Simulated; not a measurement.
# Spectral function of monolayer CdPS₃

A single sheet of CdPS₃, cut from the crystal (space group R3), with relaxed atoms (a = 6.224 Å in the plane). On the left, the states along lines of the zone; on the right, cuts at fixed wave vector, each scaled to its own maximum. Taken from an r²SCAN calculation by the program (a plane-wave cutoff of 500 eV and 6 × 6 × 1 k-points). Zero is the highest filled state on the path.

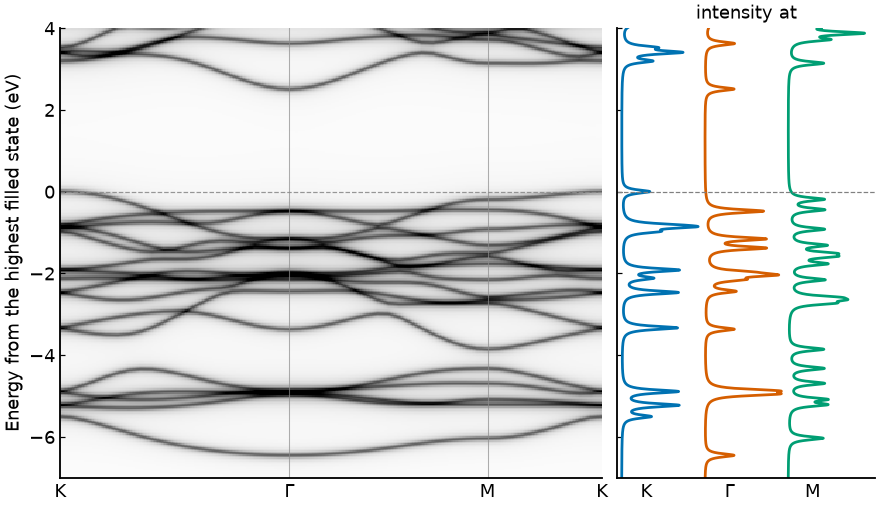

The highest filled state on the path lies at K, the lowest empty one at Γ: an indirect gap of 2.51 eV, with 2.99 eV for the smallest vertical step, at Γ. Read downwards, the filled peaks at Γ begin at −0.48, −1.16, −1.38 and −2.04 eV.

For this picture levels are drawn 100 meV wide (full width at half height), and joined by number between the computed points, so a crossing can look like a narrow gap; dark means much weight. No photoemission matrix elements are included. Photoemission itself sees only the part below zero. Whether CdPS₃ takes this crystal structure at room conditions isn't tested here. Gaps from this functional are too small as a rule. Spin–orbit coupling is left out; a second run with it leaves the gap on the mesh as it is.

Cost of the run (SCF, states at listed k-points, fields at the nuclei and DOS, r2SCAN, CdPS3, 10 atoms, k-mesh 6×6×1, cutoff 500 eV): 82 s of wall time on 4 threads of Arm Neoverse N1, shared host.
